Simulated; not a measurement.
# V_Li-H2 (+2) in a 54-atom cell of LiF (Fm-3m), part 2 of 2

Wanted: the geometry of V_Li-H2 at charge +2 in LiF (Fm-3m), and the states that it brings. We take a cell of 54 host atoms with 1 Li taken out and 2 H put in.

Plane-wave PAW DFT, PBEsol; relaxation and single points of a defect supercell at fixed charge in a uniform background.

So far. Step 2 (Relaxation, PBEsol): Among the atoms that came to bonding distance: F46–H54 1.16 Å (from 2.25); F50–H55 1.16 Å (from 2.25).

## 3. Single point on the relaxed structure

Level of this step: plane-wave PAW DFT, PBEsol; single point of a charged defect supercell on the structure relaxed with PBEsol; PAW set soft_1.

The relaxed structure is kept and the sampling changed to a 2×2×2 shifted mesh. This run also reports how far each state near the gap is spread, and the spin density at the nuclei.

The sampling is now a 2×2×2 shifted mesh.

qp2_M1.point/input.yaml

```yaml
crystal:
  checkpoint: "../qp2_M1.relax.run"
  host: checkpoint
total_charge: 2
basis:
  ecutwfc: 420
  xc_grid: 2
hamiltonian:
  xc: pbesol
  pseudopotentials: { kind: paw, paw: { folder: soft_1 }, xc_functional: pbe }
kpoints:
  mp_grid: { grid: [2, 2, 2], shift: [0.5, 0.5, 0.5] }
magnetization:
  spin_polarized: true
  initial_magnetization: 1
  spin_locking: { lock_magnetization: hard }
scf:
  occupations: { method: fermi_dirac, width: 0.01 }
  max_iter: 100
output:
  forces: true
  eigenvalues: true
  charged_corrections:
    epsilon: 2.09
    static_epsilon: 9.46
    defect_position: [0.666667, 0.666667, 0.333333]
  eigenstates: { localisation: true }
  populations: true
  efg: {}
checkpoint:
  read: "../qp2_M1.relax.run"
  write: "../qp2_M1.point.run"
  compress: false
  write_wavefunctions: false
  write_every: 100000
```

The run is started by

```
> dft run input.yaml --threads 4 --pin off --max-ram 7536MiB --backend cpu --events-out ev --progress --plain --runs-dir out
```

Numbers of over 12 decimals in the logs are rounded to 6 here.

The program printed:

```text
[...]
crystal.checkpoint: the structure is that of <dir>, a `relax` run, at its step 7: its result, under pbesol at a charge of 2 e; 55 atoms read, 0 with a starting moment; crystal.structure_sha256 for this input is
[...]
Crystal: 55 atoms, lattice volume = 434.138 Å³
Basis set: ecut = 420 eV, 8441 PW (Γ), exchange–correlation on 120×120×120 points (8 copies of the dense FFT grid, shifted against one another)
Bands: 189, of which v1, the nominal top of the filled ones, is band 134 counted from 1 (133 counted from 0)
Symmetry: 1 space group operations
[...]
k-points: 4 of 8 (time reversal used)
[...]
Stability of the state it starts from, as read at its close in the collinear treatment: not read negative (Ritz values of 1 − χ₀K, real part plus size of imaginary part, from 0.98 to 1.0, by its mixing steps under no symmetry); [...]
Starting moments: Σ|m| = 1 μB on 55 of 55 sites; this step starts from the density that it was given
[...]
iter 1 solved again at ethr=4.41e-5 eV; its pass at ethr=3.10e-3 eV (dr2=1.18e-1 eV) is discarded
SCF iter   1: F=—  HF=-27007.383292 eV  |F-HF|=—  |Δ(HF+E_count)|=         —  Δρ=5.89e-3 (↑4.01e-4 ↓5.89e-3)  dr2=1.16e-1  dr2_m=3.46e-2  M=1.000 μB ∫|m|=1.073 μB  β_m=0.30  ethr=4.41e-5  ⟨swp⟩=14.2  Hψ=13154  notcnv=0  defer=7
[...]
spin=Collinear: Kerker preconditioning applied to the charge; magnetization (m = ρ↑ − ρ↓) channel mixes plain (no charge-response kernel on spin).
SCF iter   2: F=—  HF=-27007.375732 eV  |F-HF|=—  |Δ(HF+E_count)|=   7.56e-3  Δρ=3.18e-3 (↑7.06e-4 ↓3.18e-3)  dr2=1.57e-2  dr2_m=1.02e-2  M=1.000 μB ∫|m|=1.067 μB  β_m=0.35  ethr=4.36e-5  ⟨swp⟩=2.6  Hψ=1889  notcnv=0  defer=123
[...]
SCF iter  22: F=-27007.373918 eV  HF=-27007.373918 eV  |F-HF|=9.50e-10  |Δ(HF+E_count)|=  5.35e-10  Δρ=1.57e-7 (↑1.28e-7 ↓1.57e-7)  dr2=1.25e-9  dr2_m=1.60e-11  M=1.000 μB ∫|m|=1.067 μB  ethr=1.42e-12  ⟨swp⟩=2.0  Hψ=2612  notcnv=0
SCF 1 converged in 22 iterations: F = -27007.373918 eV  dr2 = 1.25e-9
[...]
SCF converged after 22 iterations
[...]
Magnetization: 1.0000 μB (134.0000 up, 133.0000 down)
Absolute magnetization: 1.0667 μB (∫|ρ↑−ρ↓|, with the PAW one-centre terms)
[...]
Per-site moments (μB) at R_I (Å): [(-0.000220251, 0.803718), (0.040421, 0.803762), (-0.000236754, 0.819337), [... 52 left out ...]
Free energy (F): -27007.373918 eV
[...]
Internal energy: -27007.368200 eV  (E = F + TS)
E sigma→0 (E₀):  -27007.371059 eV
Entropy (-TS):   -0.005719 eV (-0.104 meV/atom)
Fermi energy:    0.862030 (↑ 5.318812, ↓ 0.861911) eV
[...]
--- Forces (eV/Å), atoms counted from 1 ---
  atom   1  Li     0.00393276     0.03734722     0.02685619
  atom   2  F      0.02722133    -0.01645623     0.02205766
  [... 12 atoms left out ...]
  atom  15  Li    -0.00901057     0.02901544     0.02747280
  [... 12 atoms left out ...]
  atom  28  F     -0.00776710    -0.00144143     0.00420945
  [... 3 atoms left out ...]
  atom  32  F     -0.00796291     0.00335397    -0.00436968
  atom  33  Li     0.00776705    -0.02677672    -0.02721450
  atom  34  F     -0.05540862     0.00084941    -0.00805927
  [... 9 atoms left out ...]
  atom  44  F      0.05485465     0.00653129     0.00165632
  [... 1 atom left out ...]
  atom  46  F      0.00624091    -0.00339673     0.00136102
  [... 3 atoms left out ...]
  atom  50  F      0.00676303     0.00481573    -0.00217980
  [... 3 atoms left out ...]
  atom  54  H     -0.00068931     0.00186103    -0.00263241
  atom  55  H     -0.00052922    -0.00326091     0.00132145
  max |Σ_I F_I| component: 9.42e-7 eV/Å
--- PAW observables at the nuclei: V_zz in 10²¹ V/m², potentials from the cell's mean, atoms counted from 1 ---
  [... 28 lines on atoms farther from the defect left out ...]
  atom  15  Li V_zz =    +0.113062   η = 0.8798   by run symmetry: allowed
            electrostatic potential = -166.354501 V   contact ρ = 92.936750 e/Å³   contact ρ_s (e/Å³): all electrons -0.003496, valence -0.003458
  [... 24 lines on atoms farther from the defect left out ...]
  atom  28  F  V_zz =   +10.908943   η = 0.0738   by run symmetry: allowed
[...]
atom  32  F  V_zz =   +10.905350   η = 0.0738   by run symmetry: allowed
[...]
atom  33  Li V_zz =    +0.112682   η = 0.8794   by run symmetry: allowed
[...]
atom  34  F  V_zz =    -1.694549   η = 0.9542   by run symmetry: allowed
[...]
atom  44  F  V_zz =    -1.667789   η = 0.9256   by run symmetry: allowed
[...]
atom  46  F  V_zz =   +10.894654   η = 0.0739   by run symmetry: allowed
[...]
atom  50  F  V_zz =   +10.904442   η = 0.0737   by run symmetry: allowed
[...]
atom  54  H  V_zz =    +0.568496   η = 0.5362   by run symmetry: allowed
[...]
atom  55  H  V_zz =    +0.569612   η = 0.5339   by run symmetry: allowed
[...]
--- Charged-cell corrections in eV (Makov–Payne, q = +2.000 e, ε = 2.090 of the electrons, 9.460 with the ions) ---
[...]
E_corr1          = +5.256127  (monopole, q²α_M/2εL)
  F Makov-Payne    = n/a  (the rows are of the electrons' constant alone; dft place-levels tells what screens the charge)
[...]
--- Band table (eV; the first three rows and the last of 8) ---
[...]
[... further k-points left out ...]
--- Löwdin populations: 55 sites ---
  site symbol       q [e]    m [muB]
     0     Li      2.2094    -0.0008
     1      F      7.6827     0.0437
  [... 12 atoms left out ...]
    14     Li      2.2107    -0.0009
  [... 12 atoms left out ...]
    27      F      7.5352     0.0062
  [... 3 atoms left out ...]
    31      F      7.5354     0.0060
    32     Li      2.2107    -0.0009
    33      F      7.6708     0.0714
  [... 9 atoms left out ...]
    43      F      7.6719     0.0700
  [... 1 atom left out ...]
    45      F      7.5354     0.0062
  [... 3 atoms left out ...]
    49      F      7.5354     0.0060
  [... 3 atoms left out ...]
    53      H      0.5720    -0.0003
    54      H      0.5719    -0.0003
  spilling = 0.005461 (of n_electrons = 267.000000)
```

It took 87 s on 4 threads of Arm Neoverse V1, shared host; peak memory 1.9 GiB; 5.6 min of CPU time.

The column dr2 measures how far the density is from self-consistency, as an energy; F and HF (Harris–Foulkes) agree once it is small.

Under PBEsol at a 2×2×2 shifted mesh the largest force component on this structure is 0.06 eV/Å.

States next to the filling edge at the first k-point, on the run's own zero (eigenstates.tsv). The participation number counts the atoms that a state is spread over, of 55; bands count from 0.

| spin | band | energy (eV) | occupation | participation | largest share on | share |
| --- | --- | --- | --- | --- | --- | --- |
| down | 127 | 0.744 | 1.00 | 16.9 | F20 | 0.08 |
| down | 128 | 0.762 | 1.00 | 18.4 | F34 | 0.10 |
| down | 129 | 0.799 | 1.00 | 17.0 | F34 | 0.12 |
| down | 130 | 0.802 | 1.00 | 13.8 | F8 | 0.10 |
| down | 131 | 0.839 | 0.91 | 14.5 | F34 | 0.11 |
| down | 132 | 0.858 | 0.59 | 23.6 | F34 | 0.08 |
| down | 133 | 0.916 | 0.01 | 20.3 | F10 | 0.09 |
| down | 134 | 9.831 | 0.00 | 39.7 | H54 | 0.06 |
| down | 135 | 11.087 | 0.00 | 47.6 | F6 | 0.03 |
| down | 136 | 11.146 | 0.00 | 33.2 | Li15 | 0.06 |
| down | 137 | 11.578 | 0.00 | 48.0 | F6 | 0.04 |
| up | 128 | 0.687 | 1.00 | 21.0 | F44 | 0.07 |
| up | 129 | 0.697 | 1.00 | 14.1 | F16 | 0.09 |
| up | 130 | 0.719 | 1.00 | 18.0 | F34 | 0.11 |
| up | 131 | 0.735 | 1.00 | 14.5 | F34 | 0.11 |
| up | 132 | 0.779 | 1.00 | 25.5 | F44 | 0.06 |
| up | 133 | 0.800 | 1.00 | 22.3 | F10 | 0.07 |
| up | 134 | 9.823 | 0.00 | 39.7 | H54 | 0.06 |
| up | 135 | 11.078 | 0.00 | 47.5 | F6 | 0.03 |
| up | 136 | 11.139 | 0.00 | 33.2 | Li15 | 0.06 |
| up | 137 | 11.568 | 0.00 | 48.1 | F6 | 0.03 |
| up | 138 | 11.702 | 0.00 | 50.1 | Li41 | 0.03 |

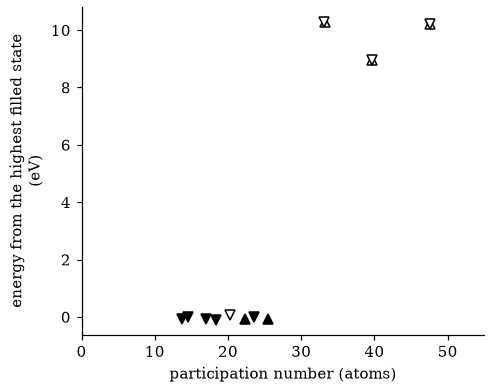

States next to the filling edge at the first k-point: energy against spread. Filled marks are occupied, open marks empty; triangles up and down are the spins.

Valence electrons by atom (Löwdin), nearest atoms first, with the excess over far atoms of the same element, which can also hold differences between inequivalent host sites (the log counts sites from 0):

| atom | distance from the centre (Å) | electrons | excess |
| --- | --- | --- | --- |
| H54 | 1.13 | 0.572 | - |
| H55 | 1.14 | 0.572 | - |
| F46 | 1.74 | 7.535 | -0.149 |
| F50 | 1.75 | 7.535 | -0.149 |
| F28 | 1.78 | 7.535 | -0.149 |
| F32 | 1.78 | 7.535 | -0.149 |
| F44 | 2.19 | 7.672 | -0.013 |
| F34 | 2.19 | 7.671 | -0.014 |

The largest moments in the atoms' spheres: F34 0.06, F44 0.06, F10 0.06, F14 0.06, F26 0.05, F51 0.05 μB.

Contact couplings A = (2/3) μ0 ge μB gN μN ρs / (2S h), for each element's most abundant magnetic isotope:

| atom | isotope | distance from the centre (Å) | contact spin density (e/Å³) | A (MHz) |
| --- | --- | --- | --- | --- |
| F10 | 19F | 4.45 | 0.0128 | 8.0 |
| F14 | 19F | 4.45 | 0.0127 | 7.9 |
| F34 | 19F | 2.19 | 0.0121 | 7.6 |
| F44 | 19F | 2.19 | 0.0119 | 7.4 |
| F26 | 19F | 3.44 | 0.00816 | 5.1 |
| F51 | 19F | 3.41 | 0.00802 | 5.0 |
| F6 | 19F | 5.99 | 0.00708 | 4.4 |
| F4 | 19F | 4.40 | 0.00684 | 4.3 |
| F22 | 19F | 4.43 | 0.00669 | 4.2 |
| F12 | 19F | 4.43 | 0.00666 | 4.2 |

From the caveats of place-levels on the PBEsol run of this state at a 2×2×2 shifted mesh, each cut to its opening words:

- charge +2 (1 μB): it parts from the run at its places by a charge that spreads by about 2.6 Å along one vector (1.2 Å or more is wide), by its potential at epsilon 2.09, taken [...]
- charge +2 (1 μB): a band-filling correction moves a carrier to the host's band edge, which changes its energy by -0.536 eV
- charge +2 (1 μB): its alignment with the host at atomic sites is doubtful: the cell is too small to show whether the defect's potential has decayed: take a larger one

## 4. Summary of results

| Item | Value |
| --- | --- |
| charge | +2 |
| total moment | 1.00 μB, locked in the input |
| energy gained in the first finished relaxation of this state as set up | 2.65 eV, from the start as set up |
| largest displacement from the places given at the start | 0.81 Å |
| atoms nearest to the centre | H 1.13, H 1.14, F 1.74, F 1.75, F 1.78, F 1.78 Å |
| states at the filling edge | filled in part |
| largest moment in an atom's sphere | 0.06 μB on F34; 3 others come within a tenth of that |

In words: At charge +2 the cell relaxes by 2.65 eV from its start (a figure that depends in part on that start) in its first finished relaxation; after the last one (PBEsol) atoms stand up to 0.81 Å from the places given at the start. place-levels (PBEsol) holds charge +2 at 1 μB, and puts (+2/+1) at 0.00 eV (with band filling) above the valence top, with a gap of 9.06 eV. The energy fell by 2.655 eV from the randomly displaced start; against the sites as typed, H55 ends farthest off, by 0.81 Å, once the mean shift is taken out. Against a neutral run at the same places, place-levels reads the difference in charge as wide (2.60 Å where it is widest against the cell, wide from 1.20 Å); the carrier so read can be that of either run. Under PBEsol at a 2×2×2 shifted mesh, some levels at the filling edge are filled in part, under a smearing of 0.01 eV. Under PBEsol at a 2×2×2 shifted mesh, the place-levels run that reads this state adds a band-filling term of -0.54 eV, which it does where it finds carriers beyond a band edge of the host. Under PBEsol the spin or a carrier reads as spread out; as far as it is, those hyperfine couplings shrink as the cell grows and aren't those of a centre alone. Limits: the images are only 8.5 Å apart; PBEsol makes the gap too small and tends to spread out bound carriers.

[Logs are printed without paths, hosts, clocks, repeated set-up lines and the standing remarks that a program may print on its own settings, such as how far it seeks lower states.]

[Hosts, paths, dates, database ids (printed as entryN), source tags and the programs' standing remarks are cut or masked in the printed files.]

[A defect's name tells the site on which it was built; relaxed atoms can leave that site.]

[For some hosts the program warned that the k-mesh of the response run may be too coarse for force constants and the static dielectric constant; such warnings are not shown here.]
